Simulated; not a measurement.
# Run report: SiH3F, single-point calculation

The run: single-point calculation of SiH3F. Method and program: RKS wB97X-V/def2-TZVPPD.

The geometry is one partner of a complex, in the basis of both. The input adds 3 ghost centres (basis functions without nuclei or electrons, not drawn) at the places of a partner molecule, so the energy is that in the basis of the pair. The geometry comes from this level: PBE0-D4/def2-TZVP.

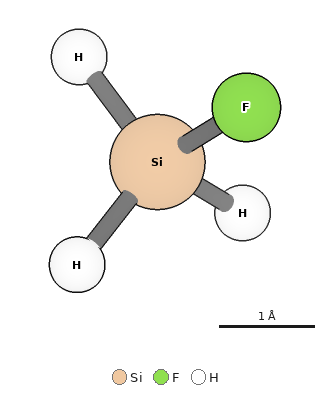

Figure 1. The input geometry (ball-and-stick view, seen at a tilt).

**Summary**

```json
{"quantity": "outcome", "value": "converged"}
{"quantity": "total energy", "value": "−10644.0958 eV"}
{"quantity": "SCF solution under orbital rotations", "value": "stable"}
{"quantity": "hardware", "value": "4 threads of Intel Xeon, 15 GiB of memory available, shared host"}
{"quantity": "wall time", "value": "3 s (CPU time 11 s)"}
{"quantity": "peak memory", "value": "0.55 GiB"}
```

**The input**
```yaml
crystal:
  periodic: [false, false, false]
  atoms:
    - {symbol: Si, position_ang: [-0.036359, 0.067330, -1.405212]}
    - {symbol: F, position_ang: [0.733404, 1.208030, -0.579938]}
    - {symbol: H, position_ang: [0.267139, 0.285868, -2.840681]}
    - {symbol: H, position_ang: [-1.489536, 0.199733, -1.158365]}
    - {symbol: H, position_ang: [0.465260, -1.255319, -0.968978]}
basis:
  gaussian:
    orbitals: "def2-TZVPPD.json"
    ghost_atoms:
      - {symbol: Se, position_ang: [-0.651087, -0.259831, 2.415049]}
      - {symbol: H, position_ang: [0.179824, 0.871820, 1.989991]}
      - {symbol: H, position_ang: [0.531253, -1.117731, 2.548234]}
hamiltonian: {xc: {name: wB97X-V}}
```

Command:
```bash
dft run in.yaml --threads 4 --pin off --events-out ev --progress --plain --max-ram 9574MiB
```

**Log**
```
Functional definition: wB97X-V
  name "wB97X-V"
  cite "Mardirossian & Head-Gordon, Phys. Chem. Chem. Phys. 16, 9904 (2014) doi:10.1039/C3CP54374A"
  cite "Becke, J. Chem. Phys. 107, 8554 (1997) doi:10.1063/1.475007"
  cite "Vydrov & Van Voorhis, J. Chem. Phys. 133, 244103 (2010) doi:10.1063/1.3521275"
  parameter omega = 0.3/bohr
  parameter cx = 0.167
  parameter cx1 = 0.603
  parameter cx2 = 1.194
  parameter css0 = 0.556
  parameter css1 = -0.257
  parameter cos0 = 1.219
  parameter cos1 = -1.850
  parameter b = 6.0
  parameter c = 0.01
  exchange = spin_sum(e_x_unif_sr(omega)*poly(b97_u_x, 1 - cx, cx1, cx2)) + cx*exact_x_sr(omega) + exact_x_lr(omega)
  correlation = spin_sum(e_c_pw_same_spin*poly(b97_u_same, css0, css1))
      + integral(e_c_pw_opposite_spin*poly(b97_u_opposite, cos0, cos1)) + vv10(b, c)
1208 factors; their error is unknown
321 factors; integrals over basis functions are off by at most 4.0e-5 eV
mean field evaluation 1: about -10642.7044 eV, gradient 3.0e1 eV
mean field evaluation 2: about -10642.4522 eV, gradient 3.6e1 eV
mean field evaluation 4: about -10644.0782 eV, gradient 2.8e-1 eV
mean field evaluation 8: about -10644.0958 eV, gradient 2.8e-2 eV
mean field -10644.09580162 eV, -391.1633058821 hartree, gradient 2.1e-5 eV, S^2 0.000000; 0 other end points of the search recorded, 0 dependent functions left out
reference -10644.09579946 eV, -391.1633058030 hartree; 13, 13 occupied and 217, 217 virtual orbitals, 1208 factors
Total energy: -10644.09579946 eV, -391.1633058030 hartree
```
